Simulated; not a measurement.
**AlFe3: parallel and opposed starts**

Wanted: the moments of AlFe3 and the energy of each order that was tried.

Method: LDA; plane-wave spin-polarised DFT, collinear, default PAW files, self-consistent single point.

**1. The starting structure**

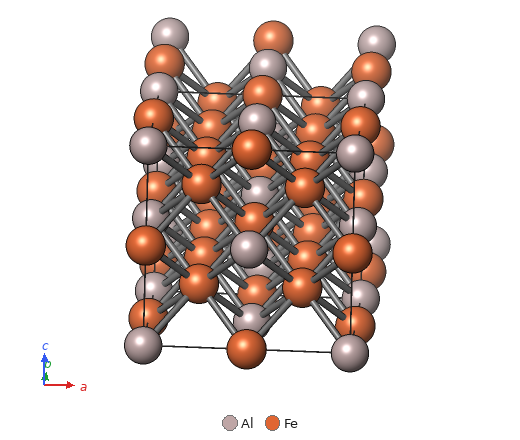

The cell as given, slightly off an axis (aluminium light grey, iron orange). 1×2×1 cells are drawn. This picture shows the conventional cell, with its axes. Some periodic images of atoms are drawn too.

Structure file:

```cif
data_structure
_symmetry_space_group_name_H-M 'Fm-3m'
_symmetry_Int_Tables_number 225
_cell_length_a 5.7743
_cell_length_b 5.7743
_cell_length_c 5.7743
_cell_angle_alpha 90.000
_cell_angle_beta 90.000
_cell_angle_gamma 90.000
_cell_volume 192.53
loop_
_atom_site_label
_atom_site_type_symbol
_atom_site_symmetry_multiplicity
_atom_site_Wyckoff_symbol
_atom_site_fract_x
_atom_site_fract_y
_atom_site_fract_z
_atom_site_occupancy
Al1 Al 4 a 0.00000 0.00000 0.00000 1
Fe1 Fe 4 b 0.50000 0.00000 0.00000 1
Fe2 Fe 8 c 0.25000 0.75000 0.75000 1
```

**2. Start 1: ferro +++**

A self-consistent run from these starting moments shows which magnetic state they lead to.

All moments start parallel, the simplest order.

input.yaml reads:

```yaml
crystal:
  lattice:
    - [0.0, 2.8871421494, 2.8871421494]
    - [2.8871421494, 0.0, 2.8871421494]
    - [2.8871421494, 2.8871421494, 0.0]
  atoms:
    - { symbol: Al, position: [0.0, 0.0, 0.0] }
    - { symbol: Fe, position: [0.5, 0.5, 0.5], spin: 2.8 }
    - { symbol: Fe, position: [0.25, 0.25, 0.25], spin: 2.8 }
    - { symbol: Fe, position: [0.75, 0.75, 0.75], spin: 2.8 }
magnetization:
  spin_polarized: true
kpoints:
  mp_grid: { grid: [14, 14, 14] }
hamiltonian:
  xc: lda
scf:
  occupations: { method: fermi_dirac, width: 0.1 }
  lower_state_search: "off"
checkpoint:
  write: ground.run
  compress: false
  write_wavefunctions: false
  write_every: 100000
```

The run is started by

```bash
$ dft run input.yaml --threads 2 --pin off --max-ram 5120MiB --backend cpu --events-out ev --progress --plain --runs-dir out
```

Numbers of over 12 decimals in the logs are rounded to 6 here.

The program printed:

```text
Engine: dft, aarch64-unknown-linux-gnu
Pseudopotentials: kind: paw
Pseudopotential: Al, paw, valence charge 3, recommended cutoff 420 eV (normal), Al.paw
Pseudopotential: Fe, paw, valence charge 16, recommended cutoff 420 eV (normal), Fe.paw
Functional definition: SPW92
  exchange = slater_x
  correlation = pw_c
Crystal: 4 atoms, lattice volume = 48.132 Å³
Basis set: ecut = 420 eV, 941 PW (Γ)
Bands: 36, of which v1, the nominal top of the filled ones, is band 26 counted from 1 (25 counted from 0)
Symmetry: 48 space group operations
Space group: Fm-3m (ITA 225), of the structure as read, at distance tolerance 3.6e-5 Å
Magnetic group: BNS 225.116 (UNI 1618), of the structure as read, at distance tolerance 3.6e-5 Å
k-points: 104 of 2744
Non-local potential: Al, projectors of the file, l = 0: 2, l = 1: 2, l = 2: 1
Non-local potential: Fe, projectors of the file, l = 0: 3, l = 1: 2, l = 2: 3, l = 3: 1
PAW form: soft (Blöchl's): semilocal exchange-correlation on the pseudo side does not see the compensation charge
PAW frozen core: Al, regenerated for the run's functional, and the local potential with it (the file was generated under x = pbe(κ = 0.804, μ = 0.219515), c = pbe(β = 0.066725))
PAW frozen core: Fe, regenerated for the run's functional, and the local potential with it (the file was generated under x = pbe(κ = 0.804, μ = 0.219515), c = pbe(β = 0.066725))
PAW one-centre angular grid: Al, 110 points (default); XC on 64 Gauss nodes
PAW one-centre angular grid: Fe, 590 points (default); XC on 64 Gauss nodes
Initial density: superposition of atomic densities (chi_scale 0.1, normalization cell)
Starting moments: Σ|m| = 8.4 μB on 3 of 4 sites
Initial wavefunctions: pseudopotential atomic-orbital guess
Functional: x = slater, c = lda
iter 1 solved again at ethr=1.63e-3 eV; its pass at ethr=3.10e-3 eV (dr2=8.33e-1 eV) is discarded
SCF iter   1: F=—  HF=-13773.299860 eV  |F-HF|=—  |Δ(HF+E_count)|=         —  Δρ=5.64e-2 (↑5.64e-2 ↓3.69e-2)  dr2=8.37e-1  dr2_m=7.12e-1  M=6.545 μB ∫|m|=6.806 μB  β_m=0.30  ethr=1.63e-3  ⟨swp⟩=1.1  Hψ=35113  notcnv=0
preconditioner: auto → Kerker (q_TF=auto, 2.755 Å⁻¹)  [metal: Δε(μ)=0.001 eV  Ē_g=7.410 eV  σ=0.100 eV  W_gap=0.00  n_scr=14 (ndim 8)  ℏωp=27.8 eV  f_vac=0.000  D(μ)=4.02/eV (n_scr^D=58)]
spin=Collinear: Kerker preconditioning applied to the charge; magnetization (m = ρ↑ − ρ↓) channel mixes plain (no charge-response kernel on spin).
SCF iter   2: F=—  HF=-13773.339246 eV  |F-HF|=—  |Δ(HF+E_count)|=   3.94e-2  Δρ=3.86e-2 (↑3.86e-2 ↓2.69e-2)  dr2=4.82e-1  dr2_m=3.75e-1  M=6.455 μB ∫|m|=6.762 μB  β_m=0.30  ethr=1.63e-3  ⟨swp⟩=2.0  Hψ=9373  notcnv=0
SCF iter   3: F=—  HF=-13773.366646 eV  |F-HF|=—  |Δ(HF+E_count)|=   2.74e-2  Δρ=3.16e-2 (↑2.95e-2 ↓3.16e-2)  dr2=4.50e-1  dr2_m=3.13e-1  M=6.278 μB ∫|m|=6.643 μB  β_m=0.30  ethr=9.44e-4  ⟨swp⟩=2.0  Hψ=10024  notcnv=0  defer=117
SCF iter   4: F=—  HF=-13773.302627 eV  |F-HF|=—  |Δ(HF+E_count)|=   6.40e-2  Δρ=2.02e-2 (↑2.02e-2 ↓1.80e-2)  dr2=1.21e-1  dr2_m=1.43e-1  M=6.259 μB ∫|m|=6.639 μB  β_m=0.30  ethr=8.82e-4  ⟨swp⟩=2.0  Hψ=9296  notcnv=0  defer=147
SCF iter   5: F=—  HF=-13773.310013 eV  |F-HF|=—  |Δ(HF+E_count)|=   7.39e-3  Δρ=1.70e-2 (↑1.41e-2 ↓1.70e-2)  dr2=1.16e-2  dr2_m=1.01e-1  M=6.190 μB ∫|m|=6.594 μB  β_m=0.30  ethr=2.38e-4  ⟨swp⟩=2.1  Hψ=13074  notcnv=0  defer=250
SCF iter   6: F=—  HF=-13773.319997 eV  |F-HF|=—  |Δ(HF+E_count)|=   9.98e-3  Δρ=1.49e-2 (↑1.19e-2 ↓1.49e-2)  dr2=7.34e-3  dr2_m=7.81e-2  M=6.120 μB ∫|m|=6.543 μB  β_m=0.30  ethr=2.28e-5  ⟨swp⟩=1.0  Hψ=7763  notcnv=0  defer=251
SCF iter   7: F=—  HF=-13773.328880 eV  |F-HF|=—  |Δ(HF+E_count)|=   8.88e-3  Δρ=1.12e-2 (↑1.12e-2 ↓1.05e-2)  dr2=3.22e-4  dr2_m=5.20e-2  M=6.078 μB ∫|m|=6.509 μB  β_m=0.30  ethr=1.44e-5  ⟨swp⟩=1.6  Hψ=10021  notcnv=0  defer=251
SCF iter   8: F=—  HF=-13773.336831 eV  |F-HF|=—  |Δ(HF+E_count)|=   7.95e-3  Δρ=9.54e-3 (↑9.35e-3 ↓9.54e-3)  dr2=1.61e-3  dr2_m=3.90e-2  M=6.034 μB ∫|m|=6.474 μB  β_m=0.30  ethr=6.31e-7  ⟨swp⟩=2.0  Hψ=12273  notcnv=0  defer=251
SCF iter   9: F=—  HF=-13773.341598 eV  |F-HF|=—  |Δ(HF+E_count)|=   4.77e-3  Δρ=7.79e-3 (↑7.79e-3 ↓7.28e-3)  dr2=3.99e-4  dr2_m=2.49e-2  M=6.007 μB ∫|m|=6.450 μB  β_m=0.30  ethr=6.31e-7  ⟨swp⟩=2.0  Hψ=12645  notcnv=0  defer=251
[...]
Mixer restart at iter 11: flushing history
spin-set hold released at iteration 11 (site moments contracting): the magnetisation degrees of freedom join the quasi-Newton model from the next iteration; the mixer history was flushed
SCF iter  12: F=—  HF=-13773.348325 eV  |F-HF|=—  |Δ(HF+E_count)|=   1.46e-3  Δρ=5.25e-3 (↑5.25e-3 ↓3.84e-3)  dr2=2.21e-3  dr2_m=8.70e-3  M=5.940 μB ∫|m|=6.387 μB  β_m=0.61  ethr=6.31e-7  ⟨swp⟩=2.0  Hψ=11230  notcnv=0  defer=251
SCF iter  13: F=—  HF=-13773.352915 eV  |F-HF|=—  |Δ(HF+E_count)|=   4.59e-3  Δρ=9.97e-3 (↑3.95e-3 ↓9.97e-3)  dr2=6.00e-2  dr2_m=1.22e-2  M=5.872 μB ∫|m|=6.328 μB  β_m=0.21  ethr=6.31e-7  ⟨swp⟩=2.1  Hψ=13542  notcnv=0  defer=251  recentre
SCF iter  14: F=—  HF=-13773.349764 eV  |F-HF|=—  |Δ(HF+E_count)|=   3.15e-3  Δρ=3.74e-3 (↑3.74e-3 ↓3.20e-3)  dr2=1.40e-4  dr2_m=5.27e-3  M=5.906 μB ∫|m|=6.353 μB  β_m=0.58  ethr=6.31e-7  ⟨swp⟩=2.1  Hψ=13375  notcnv=0  defer=251
SCF iter  15: F=—  HF=-13773.351608 eV  |F-HF|=—  |Δ(HF+E_count)|=   1.84e-3  Δρ=3.20e-4 (↑3.20e-4 ↓3.09e-4)  dr2=1.07e-4  dr2_m=5.19e-6  M=5.826 μB ∫|m|=6.265 μB  β_m=0.48  ethr=2.74e-7  ⟨swp⟩=2.7  Hψ=14261  notcnv=0  defer=251
SCF iter  16: F=—  HF=-13773.351591 eV  |F-HF|=—  |Δ(HF+E_count)|=   1.75e-5  Δρ=2.02e-4 (↑2.02e-4 ↓8.08e-5)  dr2=1.49e-5  dr2_m=5.47e-6  M=5.824 μB ∫|m|=6.261 μB  β_m=0.46  ethr=2.10e-7  ⟨swp⟩=2.5  Hψ=11822  notcnv=0  defer=251
SCF iter  17: F=—  HF=-13773.351588 eV  |F-HF|=—  |Δ(HF+E_count)|=   2.40e-6  Δρ=8.02e-5 (↑8.02e-5 ↓5.37e-5)  dr2=5.10e-6  dr2_m=5.39e-7  M=5.823 μB ∫|m|=6.260 μB  β_m=0.73  ethr=2.92e-8  ⟨swp⟩=1.7  Hψ=8473  notcnv=0  defer=251
SCF iter  18: F=—  HF=-13773.351589 eV  |F-HF|=—  |Δ(HF+E_count)|=   4.52e-7  Δρ=1.34e-5 (↑1.34e-5 ↓1.00e-5)  dr2=1.44e-7  dr2_m=1.65e-8  M=5.823 μB ∫|m|=6.259 μB  β_m=0.85  ethr=1.00e-8  ⟨swp⟩=1.5  Hψ=7769  notcnv=0  defer=251
SCF iter  19: F=—  HF=-13773.351589 eV  |F-HF|=—  |Δ(HF+E_count)|=   3.87e-8  Δρ=1.94e-5 (↑9.95e-6 ↓1.94e-5)  dr2=4.28e-7  dr2_m=1.13e-8  M=5.823 μB ∫|m|=6.259 μB  β_m=0.85  ethr=1.96e-10  ⟨swp⟩=2.0  Hψ=13720  notcnv=0
SCF iter  20: F=-13773.351589 eV  HF=-13773.351589 eV  |F-HF|=4.11e-10  |Δ(HF+E_count)|=   2.23e-8  Δρ=7.80e-7 (↑7.50e-7 ↓7.80e-7)  dr2=5.84e-10  dr2_m=1.10e-10  M=5.823 μB ∫|m|=6.259 μB  ethr=1.96e-10  ⟨swp⟩=1.0  Hψ=15534  notcnv=0
SCF 1 converged in 20 iterations: F = -13773.351589 eV  dr2 = 5.84e-10
  greatest PAW one-centre occupation: 1.003 electrons in one spin orbital (limit 2), on the Fe atom at site 1 (counted from 0), in its partial waves of l = 1
SCF converged after 20 iterations
Magnetization: 5.8229 μB (28.4114 up, 22.5886 down)
Absolute magnetization: 6.2592 μB (∫|ρ↑−ρ↓|, with the PAW one-centre terms)
Spin contamination: 0.1013 ħ² per cell (⟨S²⟩ above its minimum at these occupations)
Per-site moments (μB) at R_I (Å): [(-0.064756, 1.031390), (2.358898, 1.031390), (1.814885, 1.031390), (1.814885, 1.031390)]
Free energy (F): -13773.351589 eV
Harris-Foulkes:  -13773.351589 eV  (|F-HF|=4.11e-10)
Internal energy: -13773.220066 eV  (E = F + TS)
E sigma→0 (E₀):  -13773.285827 eV
Entropy (-TS):   -0.131523 eV (-32.881 meV/atom)
Fermi energy:    15.335880 eV
--- Per-component energies (eV) ---
  E_band       = -740.808008
  E_kinetic    = 1079.545224
  E_local      = -7479.871189  (includes V_loc(G=0)·N_el)
  E_nonlocal   = 678.784324
  E_hartree    = 3183.274882
  E_xc         = -391.372610
  E_vxc        = -484.863711  (∫ρ·V_xc dr)
  E_paw        = -4360.896210  (= ΣΔE_a)
  E_vpaw       = -900.957356  (= ΣTr[D̂ρ^β])
  E_aug_tail   = 0.002489  (compensation charges beyond the density's cutoff)
  E_ewald      = -6483.947300
  E_core_change = 1.260324  (= ΣΔE_core)
  E_smearing   = -0.131523  (= −TS)
  E_closure    = -0.000000  (closes the sum)
  Σ components = -13773.351589   (vs F -13773.351589, Δ=0.00e0)
```

Wall time 13 s (2 threads of Arm Neoverse V2, shared host); peak memory 0.48 GiB.

Site moment by atom:

```tsv
atom	site moment (μB)
Al1	-0.06
Fe2	2.36
Fe3	1.81
Fe4	1.81
```

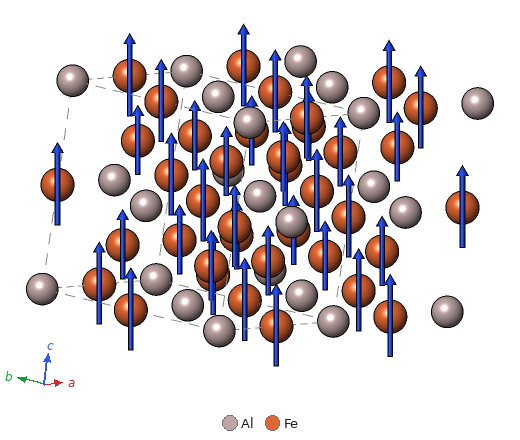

Site moment as arrows, the longest 2.36 μB. Up and down stand for the sign. Arrows give size and sign along the axis of quantisation, drawn up and down the page. 2×1×1 conventional cells are drawn. Some periodic images of atoms are drawn too.

The run ends ferromagnetic, with moments up to 2.36 μB.

**3. Order 2, typed as ferri +−−**

Opposed moments come next; the k mesh has the same density, so that energies compare.

input.yaml, the sections that differ from step 2:

```yaml
crystal:
  lattice:
    - [0.0, 2.8871421494, 2.8871421494]
    - [2.8871421494, 0.0, 2.8871421494]
    - [2.8871421494, 2.8871421494, 0.0]
  atoms:
    - { symbol: Al, position: [0.0, 0.0, 0.0] }
    - { symbol: Fe, position: [0.5, 0.5, 0.5], spin: 2.8 }
    - { symbol: Fe, position: [0.25, 0.25, 0.25], spin: -2.8 }
    - { symbol: Fe, position: [0.75, 0.75, 0.75], spin: -2.8 }
output:
  write_density: true
  write_potential: true
  elf: true
  volumetric_format: npy
# magnetization, kpoints, hamiltonian, scf, checkpoint: as in step 2
```

The program printed:

```text
[...]
Crystal: 4 atoms, lattice volume = 48.132 Å³
Basis set: ecut = 420 eV, 941 PW (Γ)
Bands: 36, of which v1, the nominal top of the filled ones, is band 26 counted from 1 (25 counted from 0)
Symmetry: 48 space group operations
[...]
k-points: 104 of 2744
[...]
Starting moments: Σ|m| = 8.4 μB on 3 of 4 sites
[...]
SCF iter   1: F=—  HF=-13772.493134 eV  |F-HF|=—  |Δ(HF+E_count)|=         —  Δρ=7.94e-2 (↑7.94e-2 ↓7.17e-2)  dr2=3.13e0  dr2_m=1.72e0  M=-1.030 μB ∫|m|=6.414 μB  β_m=0.30  ethr=3.10e-3  ⟨swp⟩=4.9  Hψ=26119  notcnv=0  defer=74
[...]
SCF iter  23: F=—  HF=-13773.084633 eV  |F-HF|=—  |Δ(HF+E_count)|=   1.59e-2  Δρ=2.97e-2 (↑2.97e-2 ↓2.41e-2)  dr2=2.27e-1  dr2_m=2.50e-1  M=2.913 μB ∫|m|=3.035 μB  β_m=0.30  ethr=3.11e-6  ⟨swp⟩=2.0  Hψ=11157  notcnv=0  defer=270
[...]
spin-set hold released at iteration 23 (site moments' squared step at or under half its running peak, from the soft ceiling on): the magnetisation degrees of freedom join the quasi-Newton model from the next iteration; the mixer history was flushed
SCF iter  24: F=—  HF=-13773.118048 eV  |F-HF|=—  |Δ(HF+E_count)|=   3.34e-2  Δρ=4.03e-2 (↑1.36e-2 ↓4.03e-2)  dr2=5.87e-1  dr2_m=2.42e-1  M=2.838 μB ∫|m|=2.956 μB  β_m=0.38  ethr=3.11e-6  ⟨swp⟩=2.8  Hψ=16114  notcnv=0  defer=273
[...]
SCF iter  46: F=-13773.351589 eV  HF=-13773.351589 eV  |F-HF|=1.55e-8  |Δ(HF+E_count)|=   5.59e-8  Δρ=3.66e-6 (↑3.66e-6 ↓3.30e-6)  dr2=2.34e-8  dr2_m=5.42e-10  M=5.823 μB ∫|m|=6.259 μB  ethr=1.96e-10  ⟨swp⟩=6.8  Hψ=23661  notcnv=0
SCF 1 converged in 46 iterations: F = -13773.351589 eV  dr2 = 2.34e-8
[...]
SCF converged after 46 iterations
Magnetization: 5.8228 μB (28.4114 up, 22.5886 down)
Absolute magnetization: 6.2592 μB (∫|ρ↑−ρ↓|, with the PAW one-centre terms)
[...]
Per-site moments (μB) at R_I (Å): [(-0.064758, 1.031390), (2.358911, 1.031390), (1.814868, 1.031390), (1.814868, 1.031390)]
Free energy (F): -13773.351589 eV
[...]
Internal energy: -13773.220066 eV  (E = F + TS)
E sigma→0 (E₀):  -13773.285827 eV
Entropy (-TS):   -0.131523 eV (-32.881 meV/atom)
Fermi energy:    15.335829 eV
[...]
--- Band table (eV; the first three rows and the last of 208) ---
  k-point 0 ↑: bands = [... 22 lower, 14.3718, 14.5487, 14.5487, 14.5487, 14.9074, 14.9074, 20.8884, 20.8884, ... 6 higher]
  k-point 1 ↑: bands = [... 22 lower, 14.3636, 14.4789, 14.5034, 14.5034, 14.9170, 14.9170, 19.8956, 20.5988, ... 6 higher]
  k-point 2 ↑: bands = [... 22 lower, 14.3127, 14.3127, 14.4173, 14.4173, 14.9266, 14.9266, 18.6523, 20.2690, ... 6 higher]
  k-point 103 ↓: bands = [... 22 lower, 15.1572, 15.6347, 16.3472, 16.4306, 16.5334, 16.5688, 17.1111, 17.1562, ... 6 higher]
```

It took 31 s on 2 threads; peak memory 0.5 GiB; 61 s of CPU time.

Site moment by atom:

```tsv
atom	site moment (μB)
Al1	-0.06
Fe2	2.36
Fe3	1.81
Fe4	1.81
```

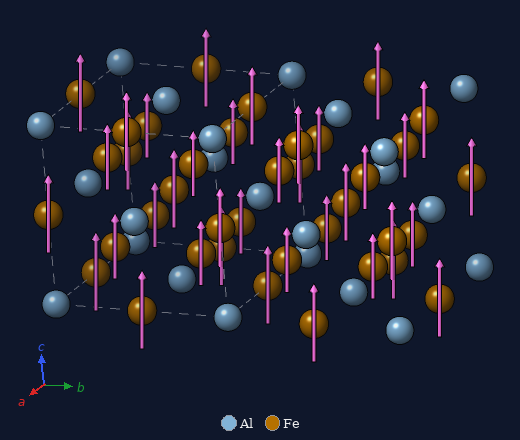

Site moment as arrows, the longest 2.36 μB. Up and down stand for the sign. Arrows give size and sign along the axis of quantisation, drawn up and down the page. 1×2×1 conventional cells are drawn. Some periodic images of atoms are drawn too.

The run ends ferromagnetic, with moments up to 2.36 μB; some typed moments turned over.

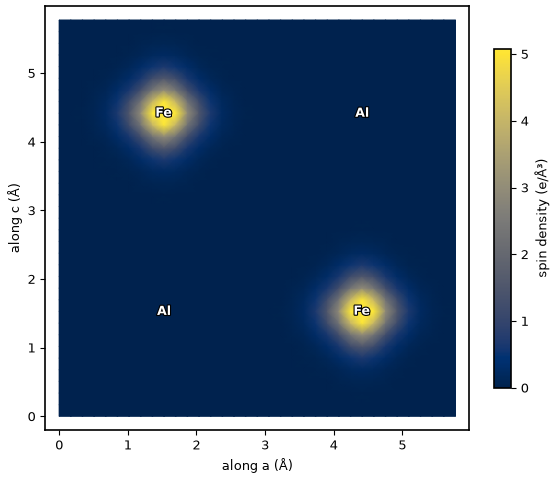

Spin density in the ac plane of the conventional cell at fractional y = 0.000, with atoms of Al and Fe within 0.2 Å of it. The map starts off the cell's origin, so that atoms lie inside it.

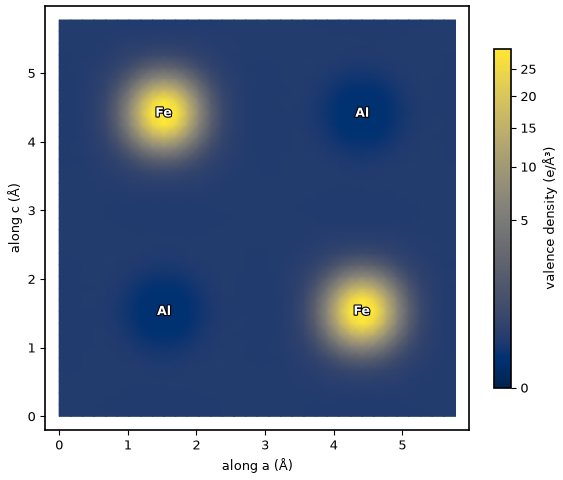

Valence density in the ac plane of the conventional cell at fractional y = 0.000, with atoms of Al and Fe within 0.2 Å of it. It is the smooth field of the valence electrons, not physical close to the nuclei. The map starts off the cell's origin, so that atoms lie inside it. The colour scale is stretched toward low values.

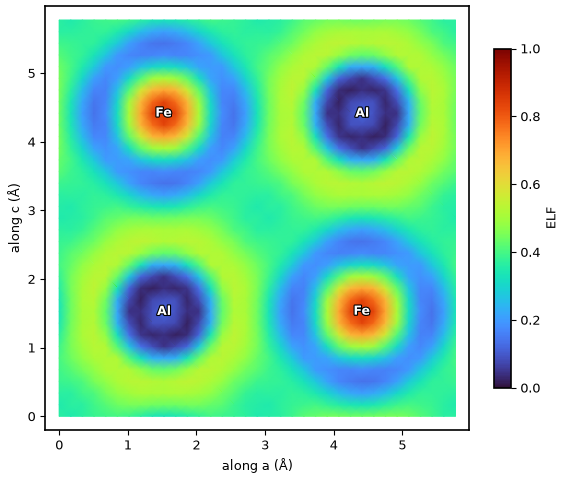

ELF in the ac plane of the conventional cell at fractional y = 0.000, with atoms of Al and Fe within 0.2 Å of it. It is the smooth field of the valence electrons, not physical close to the nuclei. The map starts off the cell's origin, so that atoms lie inside it.

**4. Run 3 (antiferro q=(0,1/2,1/2) +−+−−+)**

Wavevectors q are in fractions of the reciprocal vectors of the first cell as typed.

This order needs a doubled cell of 8 atoms.

input.yaml, the sections that differ from step 3:

```yaml
crystal:
  lattice:
    - [0.0, 2.8871421494, 2.8871421494]
    - [5.7742842988, 0.0, 5.7742842988]
    - [5.7742842988, 2.8871421494, 2.8871421494]
  atoms:
    - { symbol: Al, position: [0.0, 0.0, 0.0] }
    - { symbol: Al, position: [0.0, 0.5, 0.0] }
    - { symbol: Fe, position: [0.5, 0.0, 0.5], spin: 2.8 }
    - { symbol: Fe, position: [0.5, 0.5, 0.5], spin: -2.8 }
    - { symbol: Fe, position: [0.25, 0.0, 0.25], spin: 2.8 }
    - { symbol: Fe, position: [0.25, 0.5, 0.25], spin: -2.8 }
    - { symbol: Fe, position: [0.75, 0.0, 0.75], spin: -2.8 }
    - { symbol: Fe, position: [0.75, 0.5, 0.75], spin: 2.8 }
kpoints:
  mp_grid: { grid: [14, 7, 14] }
# magnetization, hamiltonian, scf, checkpoint: as in step 3
# output: removed
```

The program printed:

```text
[...]
Per-site moments (μB) at R_I (Å): [(0.00175936, 1.031390), (-0.00175936, 1.031390), (2.304975, 1.031390), (-2.304975, 1.031390), (1.270814, 1.031390), (-1.270814, 1.031390), (-1.270814, 1.031390), (1.270814, 1.031390)]
Free energy (F): -27546.186640 eV
[...]
Internal energy: -27545.857420 eV  (E = F + TS)
E sigma→0 (E₀):  -27546.022030 eV
Entropy (-TS):   -0.329220 eV (-41.153 meV/atom)
Fermi energy:    15.454703 eV
[...]
[key lines of the parts left out:]
SCF converged after 22 iterations
Magnetization: 0.0000 μB (51.0000 up, 51.0000 down)
```

It took 91 s on 2 threads; peak memory 1.2 GiB.

Site moment by atom:

```tsv
atom	site moment (μB)
Al1	0.00
Al2	0.00
Fe3	2.30
Fe4	-2.30
Fe5	1.27
Fe6	-1.27
Fe7	-1.27
Fe8	1.27
```

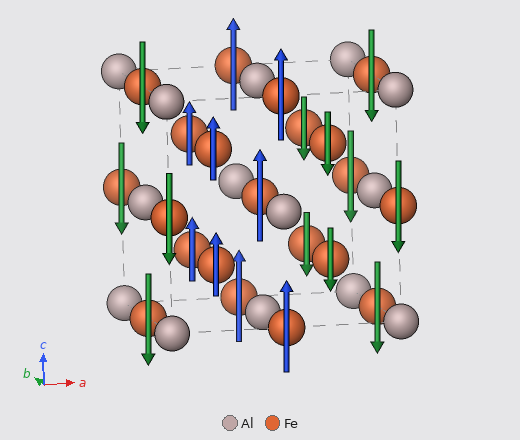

Site moment as arrows, the longest 2.30 μB. Up and down stand for the sign. Arrows give size and sign along the axis of quantisation, drawn up and down the page. The two directions have two colours. Some periodic images of atoms are drawn too.

The run ends antiferromagnetic, with moments up to 2.30 μB, 64.6 meV an atom above the first run in free energy.

(Part 1 of 2 ends here.)

[Logs and program files are shortened in this print: banners, set-up blocks, solver, clock and traceback lines can be left out without a mark of their own.]

[Logs are printed without paths, hosts, clocks, repeated set-up lines and the standing remarks that a program may print on its own settings, such as how far it seeks lower states.]

[Hosts, paths, dates, database ids (printed as entryN), source tags and the programs' standing remarks are cut or masked in the printed files.]

[Where a cell is said to come from a database of computed structures, the database is the Materials Project.]
